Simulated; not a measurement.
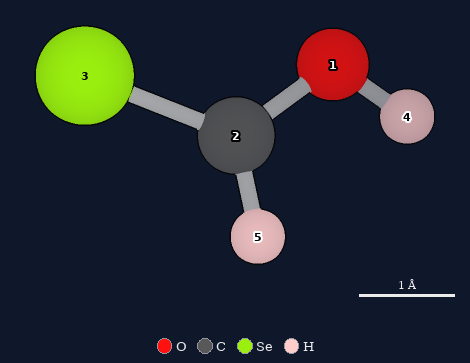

Fig. 1: The structure as given in the input (ball-and-stick view, seen at a tilt; atoms are numbered from 1 in the order of the input).

Molecular dynamics, with input and output: CH$_{2}$OSe (part 1 of 2)

System: CH$_{2}$OSe, SMILES OC=[Se].
Method: RKS revPBE-d4/def2-SVP.

The geometry comes from this level: PBE0-D4/def2-TZVP. Figures and captions count atoms from 1; the log counts them from 0 in places.

Input:
```yaml
crystal:
  periodic: [false, false, false]
  atoms:
    - {symbol: O, position_ang: [-0.567643, -0.852648, -0.066610]}
    - {symbol: C, position_ang: [0.258165, 0.176016, 0.072954]}
    - {symbol: Se, position_ang: [1.761793, 0.108021, 0.970714]}
    - {symbol: H, position_ang: [-1.333228, -0.597954, -0.596742]}
    - {symbol: H, position_ang: [-0.069287, 1.092865, -0.421716]}
basis:
  gaussian: {orbitals: def2-SVP}
hamiltonian: {xc: {name: revPBE}, dispersion: d4}
md: {timestep: 1 fs, n_steps: 30, ensemble: nvt_nose_hoover, temperature: 1500, initial_velocities: maxwell_boltzmann, seed: 101}
```

Launch command:
```bash
dft run in.yaml --threads 2 --pin off --events-out ev --progress --plain --max-ram 4352MiB
```

Output:
```
Functional definition: revPBE
  name "revPBE"
  cite "Zhang & Yang, Phys. Rev. Lett. 80, 890 (1998) doi:10.1103/PhysRevLett.80.890"
  cite "Perdew, Burke & Ernzerhof, Phys. Rev. Lett. 77, 3865 (1996) doi:10.1103/PhysRevLett.77.3865"
  parameter kappa = 1.245
  parameter beta = 0.06672455060314922
  exchange = pbe_x(kappa = kappa, mu = beta*pi^2/3)
  correlation = pbe_c(beta = beta)
763 factors; their error is unknown
mean field evaluation 1: about -68443.6480 eV, gradient 5.0e1 eV
mean field evaluation 2: about -68421.2602 eV, gradient 1.1e2 eV
mean field evaluation 4: about -68448.7594 eV, gradient 1.1e1 eV
mean field evaluation 8: about -68448.9995 eV, gradient 1.2e-1 eV
mean field evaluation 16: about -68448.8881 eV, gradient 5.8e-5 eV
mean field -68448.88810171 eV, -2515.4502414151 hartree, gradient 5.8e-5 eV, S^2 0.000000; 0 other end points of the search recorded, 0 dependent functions left out
the calculation of the forces begins
reference -68448.88812944 eV, -2515.4502424343 hartree; 25, 25 occupied and 45, 45 virtual orbitals, 763 factors
md step     0: t =     0.00 fs  T =  1500.0 K  F+E_penalty+E_count = -68449.14245332 eV  E_kin = 0.581670 eV  conserved = -68448.56078333 eV  (26 SCF iters)
these checks for a lower state are left out or cut short: starts, cluster_reference, orbital_swaps, neighbouring_geometries, increment
763 factors; their error is unknown
mean field -68448.81677944 eV, -2515.4476203699 hartree, gradient 9.7e-6 eV, S^2 0.000000; 0 other end points of the search recorded, 0 dependent functions left out
the calculation of the forces begins
reference -68448.81680778 eV, -2515.4476214115 hartree; 25, 25 occupied and 45, 45 virtual orbitals, 763 factors
md step     1: t =     1.00 fs  T =  1349.3 K  F+E_penalty+E_count = -68449.07014622 eV  E_kin = 0.523245 eV  conserved = -68448.54690256 eV  (31 SCF iters, 5 dispersion substeps)
[... from here on the SCF iterations and repeated set-up lines of each step are left out, up to the last step ...]
md step     2: t =     2.00 fs  T =   795.0 K  F+E_penalty+E_count = -68448.84020723 eV  E_kin = 0.308299 eV  conserved = -68448.53191980 eV  (30 SCF iters, 5 dispersion substeps)
md step     3: t =     3.00 fs  T =   378.3 K  F+E_penalty+E_count = -68448.67270146 eV  E_kin = 0.146686 eV  conserved = -68448.52605275 eV  (31 SCF iters, 5 dispersion substeps)
md step     4: t =     4.00 fs  T =   348.9 K  F+E_penalty+E_count = -68448.66303455 eV  E_kin = 0.135297 eV  conserved = -68448.52781198 eV  (30 SCF iters, 5 dispersion substeps)
md step     5: t =     5.00 fs  T =   639.0 K  F+E_penalty+E_count = -68448.78347340 eV  E_kin = 0.247798 eV  conserved = -68448.53583050 eV  (29 SCF iters, 5 dispersion substeps)
md step     6: t =     6.00 fs  T =   954.2 K  F+E_penalty+E_count = -68448.91387817 eV  E_kin = 0.370012 eV  conserved = -68448.54418493 eV  (29 SCF iters, 5 dispersion substeps)
md step     7: t =     7.00 fs  T =  1039.7 K  F+E_penalty+E_count = -68448.94614358 eV  E_kin = 0.403160 eV  conserved = -68448.54353667 eV  (29 SCF iters, 5 dispersion substeps)
md step     8: t =     8.00 fs  T =   891.1 K  F+E_penalty+E_count = -68448.89192499 eV  E_kin = 0.345532 eV  conserved = -68448.54719655 eV  (28 SCF iters, 5 dispersion substeps)
md step     9: t =     9.00 fs  T =   573.7 K  F+E_penalty+E_count = -68448.75651389 eV  E_kin = 0.222470 eV  conserved = -68448.53506019 eV  (27 SCF iters, 5 dispersion substeps)
md step    10: t =    10.00 fs  T =   530.6 K  F+E_penalty+E_count = -68448.73123417 eV  E_kin = 0.205762 eV  conserved = -68448.52667489 eV  (28 SCF iters, 5 dispersion substeps)
md step    11: t =    11.00 fs  T =   901.2 K  F+E_penalty+E_count = -68448.89716021 eV  E_kin = 0.349474 eV  conserved = -68448.54916807 eV  (29 SCF iters, 5 dispersion substeps)
md step    12: t =    12.00 fs  T =  1058.8 K  F+E_penalty+E_count = -68448.95586868 eV  E_kin = 0.410596 eV  conserved = -68448.54716582 eV  (29 SCF iters, 5 dispersion substeps)
md step    13: t =    13.00 fs  T =   880.8 K  F+E_penalty+E_count = -68448.87616386 eV  E_kin = 0.341570 eV  conserved = -68448.53691831 eV  (29 SCF iters, 5 dispersion substeps)
md step    14: t =    14.00 fs  T =   641.8 K  F+E_penalty+E_count = -68448.78144957 eV  E_kin = 0.248893 eV  conserved = -68448.53524370 eV  (29 SCF iters, 5 dispersion substeps)
md step    15: t =    15.00 fs  T =   428.0 K  F+E_penalty+E_count = -68448.70027410 eV  E_kin = 0.165983 eV  conserved = -68448.53725624 eV  (30 SCF iters, 5 dispersion substeps)
md step    16: t =    16.00 fs  T =   265.5 K  F+E_penalty+E_count = -68448.62822195 eV  E_kin = 0.102943 eV  conserved = -68448.52844429 eV  (29 SCF iters, 5 dispersion substeps)
md step    17: t =    17.00 fs  T =   453.9 K  F+E_penalty+E_count = -68448.69764121 eV  E_kin = 0.176003 eV  conserved = -68448.52503476 eV  (28 SCF iters, 5 dispersion substeps)
md step    18: t =    18.00 fs  T =  1013.8 K  F+E_penalty+E_count = -68448.93571456 eV  E_kin = 0.393140 eV  conserved = -68448.54648328 eV  (29 SCF iters, 5 dispersion substeps)
md step    19: t =    19.00 fs  T =  1267.8 K  F+E_penalty+E_count = -68449.04740613 eV  E_kin = 0.491631 eV  conserved = -68448.56050890 eV  (29 SCF iters, 5 dispersion substeps)
md step    20: t =    20.00 fs  T =   777.4 K  F+E_penalty+E_count = -68448.84276193 eV  E_kin = 0.301460 eV  conserved = -68448.54679214 eV  (29 SCF iters, 5 dispersion substeps)
md step    21: t =    21.00 fs  T =   189.1 K  F+E_penalty+E_count = -68448.57901160 eV  E_kin = 0.073328 eV  conserved = -68448.51154677 eV  (29 SCF iters, 5 dispersion substeps)
md step    22: t =    22.00 fs  T =   491.6 K  F+E_penalty+E_count = -68448.71668510 eV  E_kin = 0.190615 eV  conserved = -68448.53222251 eV  (29 SCF iters, 5 dispersion substeps)
md step    23: t =    23.00 fs  T =  1171.3 K  F+E_penalty+E_count = -68449.00410340 eV  E_kin = 0.454222 eV  conserved = -68448.55678120 eV  (29 SCF iters, 5 dispersion substeps)
md step    24: t =    24.00 fs  T =  1291.3 K  F+E_penalty+E_count = -68449.04584953 eV  E_kin = 0.500736 eV  conserved = -68448.55314443 eV  (29 SCF iters, 5 dispersion substeps)
md step    25: t =    25.00 fs  T =   823.5 K  F+E_penalty+E_count = -68448.84806335 eV  E_kin = 0.319320 eV  conserved = -68448.53776117 eV  (29 SCF iters, 5 dispersion substeps)
md step    26: t =    26.00 fs  T =   350.0 K  F+E_penalty+E_count = -68448.64728646 eV  E_kin = 0.135740 eV  conserved = -68448.52113228 eV  (30 SCF iters, 5 dispersion substeps)
md step    27: t =    27.00 fs  T =   378.2 K  F+E_penalty+E_count = -68448.66745630 eV  E_kin = 0.146645 eV  conserved = -68448.53077243 eV  (30 SCF iters, 5 dispersion substeps)
md step    28: t =    28.00 fs  T =   689.8 K  F+E_penalty+E_count = -68448.79549530 eV  E_kin = 0.267494 eV  conserved = -68448.53854728 eV  (31 SCF iters, 5 dispersion substeps)
md step    29: t =    29.00 fs  T =   968.9 K  F+E_penalty+E_count = -68448.90206292 eV  E_kin = 0.375736 eV  conserved = -68448.53781486 eV  (30 SCF iters, 5 dispersion substeps)
these checks for a lower state are left out or cut short: starts, cluster_reference, orbital_swaps, neighbouring_geometries, increment
763 factors; their error is unknown
mean field -68448.72377370 eV, -2515.4442024720 hartree, gradient 2.1e-5 eV, S^2 0.000000; 0 other end points of the search recorded, 0 dependent functions left out
the calculation of the forces begins
reference -68448.72380308 eV, -2515.4442035519 hartree; 25, 25 occupied and 45, 45 virtual orbitals, 763 factors
763 factors; their error is unknown
mean field evaluation 256: about -68448.8384 eV, gradient 1.2e-1 eV
mean field -68448.72377370 eV, -2515.4442024720 hartree, gradient 2.0e-5 eV, S^2 0.000000; 1 other end points of the search recorded, 0 dependent functions left out
the calculation of the forces begins
reference -68448.72380308 eV, -2515.4442035519 hartree; 25, 25 occupied and 45, 45 virtual orbitals, 763 factors
md step    30: t =    30.00 fs  T =  1145.4 K  F+E_penalty+E_count = -68448.97529989 eV  E_kin = 0.444182 eV  conserved = -68448.54383962 eV  (27 SCF iters, 5 dispersion substeps)
```

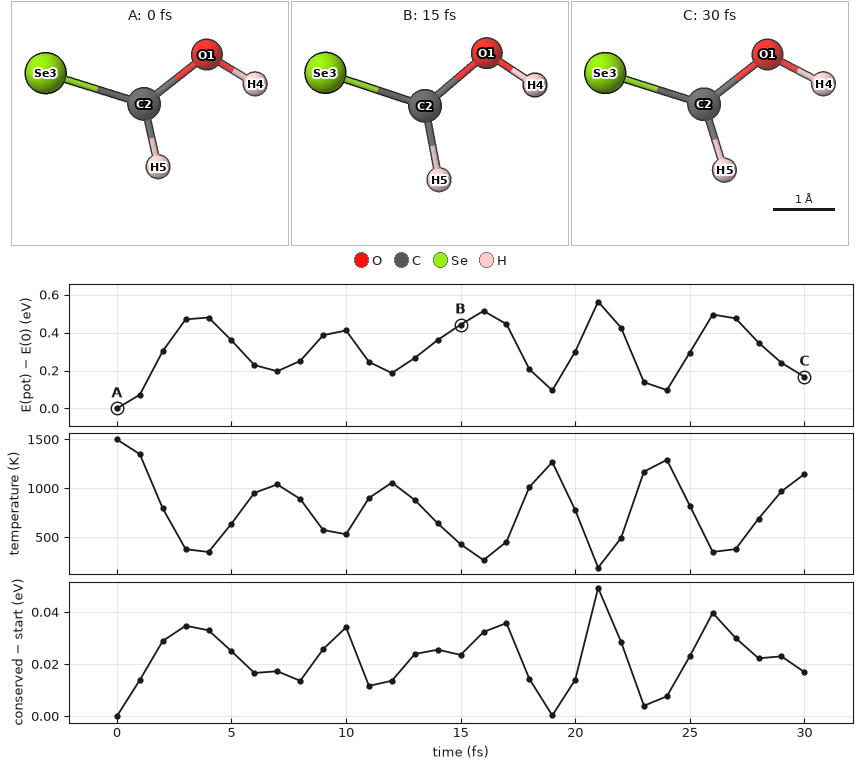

Fig. 2: Frames of the molecular dynamics (ball-and-stick, seen at a tilt) above the curves, on which the letters mark them. The trajectory kept here has 31 frames over 30 fs. The temperature starts at 1500 K, ranges from 189 to 1500 K and averages 732 K over the second half. The potential energy ends 0.167 eV above its first value. The conserved quantity stays within 0.049 eV. After an unweighted best fit of the last frame on the first, the root-mean-square displacement is 0.07 Å.

```
Total energy: -68448.97532927 eV, -2515.4534469688 hartree
Atom 0 at    -0.579375    -0.855546    -0.067885 Å, force    -2.114800    -0.310009    -1.108149 eV/Å
Atom 1 at     0.266229     0.175917     0.037510 Å, force    -1.389213     1.228037    -0.067213 eV/Å
Atom 2 at     1.766641     0.108314     0.975319 Å, force     0.209945    -0.000942    -0.163111 eV/Å
Atom 3 at    -1.487727    -0.618513    -0.553675 Å, force     2.459751    -0.251734     1.127986 eV/Å
Atom 4 at    -0.204449     1.137637    -0.382951 Å, force     0.834317    -0.665352     0.210487 eV/Å
Dipole moment:    -0.653084     0.136960    -0.358595 e Å
```

Trajectory as extended XYZ (Å, eV, eV/Å), 31 frames, from step=0 to step=30:
```
5
Properties=species:S:1:pos:R:3:forces:R:3 step=0 time_fs=0.0 energy=-68449.14245 temperature=1500.0
O    -0.5676   -0.8526   -0.0666    0.0101  -0.9422   0.3184
C     0.2582    0.1760    0.0730    0.0269   0.1293  -0.0274
Se    1.7618    0.1080    0.9707    0.7314  -0.0229   0.4334
H    -1.3332   -0.5980   -0.5967   -0.5484   0.2430  -0.3998
H    -0.0693    1.0929   -0.4217   -0.2199   0.5929  -0.3246
5
Properties=species:S:1:pos:R:3:forces:R:3 step=1 time_fs=1.0 energy=-68449.07015 temperature=1349.3
O    -0.5632   -0.8531   -0.0672   -1.5642  -0.5029  -0.6038
C     0.2643    0.1736    0.0789   -1.0945   1.8645  -1.3810
Se    1.7612    0.1077    0.9706    0.8884   0.0008   0.5250
H    -1.3870   -0.5797   -0.5900    1.1596  -0.2566   0.6529
H    -0.1142    1.1325   -0.4830    0.6107  -1.1057   0.8068
5
Properties=species:S:1:pos:R:3:forces:R:3 step=2 time_fs=2.0 energy=-68448.84021 temperature=795.0
O    -0.5596   -0.8538   -0.0682   -2.3911  -0.1912  -0.9734
C     0.2695    0.1726    0.0838   -1.8512   2.5569  -2.1857
Se    1.7608    0.1075    0.9706    1.0125   0.0284   0.5922
H    -1.4297   -0.5640   -0.5770    2.1309  -0.5425   1.1230
H    -0.1532    1.1616   -0.5366    1.0988  -1.8516   1.4440
5
Properties=species:S:1:pos:R:3:forces:R:3 step=3 time_fs=3.0 energy=-68448.67270 temperature=378.3
O    -0.5575   -0.8547   -0.0698   -2.5755  -0.0247  -0.9457
C     0.2732    0.1738    0.0869   -2.3115   2.6625  -2.6049
Se    1.7604    0.1072    0.9707    1.0931   0.0634   0.6287
H    -1.4520   -0.5534   -0.5533    2.4390  -0.6396   1.1664
H    -0.1817    1.1730   -0.5764    1.3549  -2.0615   1.7555
5
Properties=species:S:1:pos:R:3:forces:R:3 step=4 time_fs=4.0 energy=-68448.66304 temperature=348.9
O    -0.5570   -0.8555   -0.0720   -2.2022  -0.0267  -0.6280
C     0.2751    0.1770    0.0879   -2.5381   2.4837  -2.7768
Se    1.7602    0.1069    0.9708    1.1208   0.1052   0.6306
H    -1.4509   -0.5490   -0.5183    2.1447  -0.5631   0.8939
H    -0.1973    1.1646   -0.5993    1.4747  -1.9991   1.8803
5
Properties=species:S:1:pos:R:3:forces:R:3 step=5 time_fs=5.0 energy=-68448.78347 temperature=639.0
O    -0.5578   -0.8564   -0.0745   -1.1296  -0.2720  -0.0121
C     0.2749    0.1823    0.0867   -2.5379   2.1029  -2.7353
Se    1.7601    0.1067    0.9710    1.0878   0.1507   0.5954
H    -1.4293   -0.5499   -0.4749    1.0992  -0.2526   0.3016
H    -0.1987    1.1371   -0.6043    1.4805  -1.7290   1.8505
5
Properties=species:S:1:pos:R:3:forces:R:3 step=6 time_fs=6.0 energy=-68448.91388 temperature=954.2
O    -0.5593   -0.8574   -0.0770    0.7705  -0.8268   0.8741
C     0.2727    0.1892    0.0832   -2.2407   1.4058  -2.3845
Se    1.7602    0.1064    0.9713    0.9895   0.1961   0.5219
H    -1.3972   -0.5533   -0.4285   -0.8230   0.3586  -0.5788
H    -0.1860    1.0930   -0.5915    1.3037  -1.1336   1.5673
```

Time and hardware: the run behind this (5 atoms in its input) took 22 s of wall time on 2 threads of Arm Neoverse V2. The host was shared, and the program was a development build.
